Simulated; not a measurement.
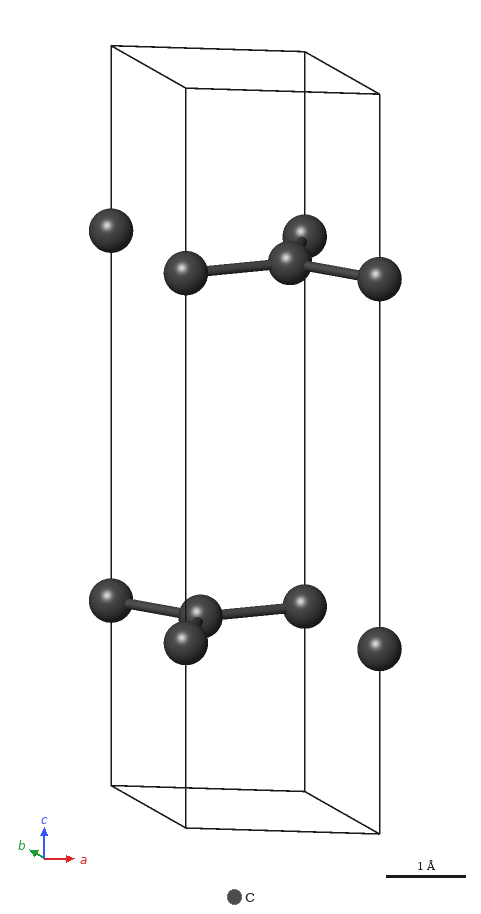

The image is a ball-and-stick drawing of a crystal, viewed slightly off an axis. The edges of the conventional unit cell are marked.

Pairs joined by sticks: C–C up to 1.76 Å (cut-off distances).

How many atoms count towards one cell?

Answer. 4 (carbon), counting shared atoms by their share.

Lattice type?

Answer. Primitive hexagonal.

Give the prototype.

Answer. Graphite type.

The model was built from a structure as deposited in the Crystallography Open Database. Earlier steps of the study may have refined or changed the cell and positions. The program was used for an electronic-structure calculation on it.
